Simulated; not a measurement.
Run report: HCl, geometry relaxation

System: HCl.
Method: RKS PBE0-D4/def2-TZVP.

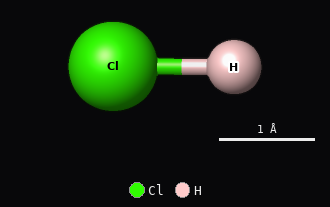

The starting structure (ball-and-stick view, seen on its broad side).

## Summary

| quantity | value |
| --- | --- |
| outcome | converged |
| total energy | −12535.3211 eV |
| mean-field energy | −12535.3165 eV |
| dispersion energy | −0.0046 eV |
| SCF solution under orbital rotations | stable |
| largest force (length of the vector) at the end | under 0.001 eV/Å |
| dipole moment | 1.26 D |
| hardware | 4 threads of Intel Xeon @ 2.50GHz, 180 GiB of memory available, shared host |
| wall time | 1.6 s (CPU time 3.1 s) |
| peak memory | 0.48 GiB |

## The input
```yaml
crystal:
  periodic: [false, false, false]
  atoms:
    - {symbol: Cl, position_ang: [0.297781, -2.742011, 0.616433]}
    - {symbol: H, position_ang: [0.267866, -2.574153, -0.653253]}
basis:
  gaussian: {orbitals: def2-TZVP}
hamiltonian: {xc: pbe0, dispersion: d4}
relax: {f_tol: 0.005, max_steps: 200}
```

Run as:
```bash
dft run in.yaml --threads 4 --pin off --events-out ev --progress --plain --max-ram 9574MiB
```

## Output
```
Functional definition: PBE0
  name "PBE0"
  cite "Adamo & Barone, J. Chem. Phys. 110, 6158 (1999) doi:10.1063/1.478522"
  cite "Perdew, Burke & Ernzerhof, Phys. Rev. Lett. 77, 3865 (1996) doi:10.1103/PhysRevLett.77.3865"
  parent pbe
  parameter a = 0.25
  parameter kappa = 0.804
  parameter beta = 0.06672455060314922
  exchange = (1 - a)*pbe_x(kappa = kappa, mu = beta*pi^2/3) + a*exact_x
  correlation = pbe_c(beta = beta)
312 factors; their error is unknown
mean field evaluation 1: about -12535.0600 eV, gradient 9.4e0 eV
mean field evaluation 2: about -12535.1417 eV, gradient 8.7e0 eV
mean field evaluation 4: about -12535.2778 eV, gradient 2.2e-1 eV
mean field evaluation 8: about -12535.3164 eV, gradient 5.6e-4 eV
mean field -12535.31637764 eV, -460.6643801358 hartree, gradient 4.2e-5 eV, S^2 0.000000; 0 other end points of the search recorded, 0 dependent functions left out
the calculation of the forces begins
reference -12535.31639300 eV, -460.6643807001 hartree; 9, 9 occupied and 34, 34 virtual orbitals, 312 factors
relax step   1: F+E_penalty+E_count = -12535.32095731 eV  Δ(F+E_penalty+E_count) = +0.000e0 eV  max|allowed force component| = 7.060e-2 eV/Å  Δτ_max = 0.0000 Å  (21 SCF iters, accepted)
these checks for a lower state are left out or cut short: starts, cluster_reference, orbital_swaps, neighbouring_geometries, increment
312 factors; their error is unknown
mean field evaluation 16: about -12535.3164 eV, gradient 8.2e-5 eV
mean field -12535.31644464 eV, -460.6643825979 hartree, gradient 8.2e-5 eV, S^2 0.000000; 0 other end points of the search recorded, 0 dependent functions left out
the calculation of the forces begins
reference -12535.31645999 eV, -460.6643831620 hartree; 9, 9 occupied and 34, 34 virtual orbitals, 312 factors
relax step   2: F+E_penalty+E_count = -12535.32102326 eV  Δ(F+E_penalty+E_count) = -6.596e-5 eV  max|allowed force component| = 2.877e-2 eV/Å  Δτ_max = 0.0007 Å  (17 SCF iters, accepted)
these checks for a lower state are left out or cut short: starts, cluster_reference, orbital_swaps, neighbouring_geometries, increment
312 factors; their error is unknown
mean field -12535.31645841 eV, -460.6643831039 hartree, gradient 5.7e-5 eV, S^2 0.000000; 0 other end points of the search recorded, 0 dependent functions left out
the calculation of the forces begins
reference -12535.31647375 eV, -460.6643836678 hartree; 9, 9 occupied and 34, 34 virtual orbitals, 312 factors
relax step   3: F+E_penalty+E_count = -12535.32103631 eV  Δ(F+E_penalty+E_count) = -1.305e-5 eV  max|allowed force component| = 1.085e-4 eV/Å  Δτ_max = 0.0005 Å  (17 SCF iters, accepted)
312 factors; their error is unknown
mean field evaluation 32: about -12535.3165 eV, gradient 5.6e-4 eV
```

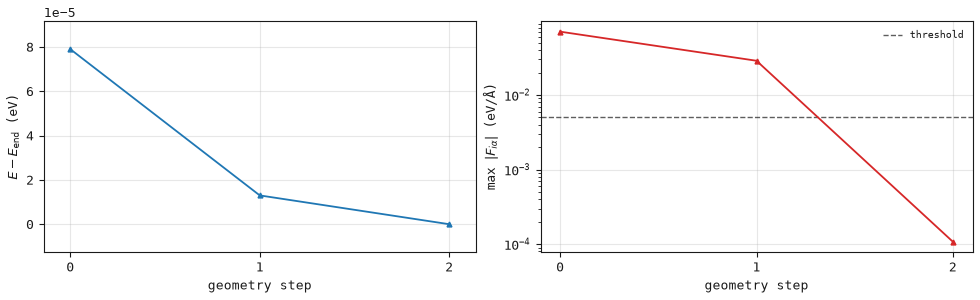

Progress of the relaxation, step by step (the first geometry is step 0 here and step 1 in the log). The atoms keep their places after the best rigid fit (all moves are under 0.005 Å). The energy falls by next to nothing (0.0 eV) in 2 geometry steps. Largest force component: 0.071 eV/Å at the start, 0.00011 eV/Å at the end.

```
mean field -12535.31645841 eV, -460.6643831039 hartree, gradient 5.7e-5 eV, S^2 0.000000; 1 other end points of the search recorded, 0 dependent functions left out
the calculation of the forces begins
reference -12535.31647375 eV, -460.6643836678 hartree; 9, 9 occupied and 34, 34 virtual orbitals, 312 factors
Total energy: -12535.32105166 eV, -460.6645519027 hartree
Atom 0 at     0.297755    -2.741866     0.615334 Å, force     0.000003    -0.000014     0.000108 eV/Å
Atom 1 at     0.267892    -2.574298    -0.652154 Å, force    -0.000003     0.000014    -0.000108 eV/Å
Dipole moment:    -0.006132     0.034410    -0.260278 e Å
```

## Trajectory as extended XYZ (Å, eV, eV/Å), 3 frames, from step=1 to step=3
```
2
Properties=species:S:1:pos:R:3:forces:R:3 step=1 energy=-12535.32096
Cl    0.2978   -2.7420    0.6164   -0.0017   0.0093  -0.0706
H     0.2679   -2.5742   -0.6533    0.0017  -0.0093   0.0706
2
Properties=species:S:1:pos:R:3:forces:R:3 step=2 energy=-12535.32102
Cl    0.2978   -2.7419    0.6158   -0.0007   0.0038  -0.0288
H     0.2679   -2.5742   -0.6526    0.0007  -0.0038   0.0288
2
Properties=species:S:1:pos:R:3:forces:R:3 step=3 energy=-12535.32104
Cl    0.2978   -2.7419    0.6153    0.0000   0.0000   0.0001
H     0.2679   -2.5743   -0.6522    0.0000   0.0000  -0.0001
```
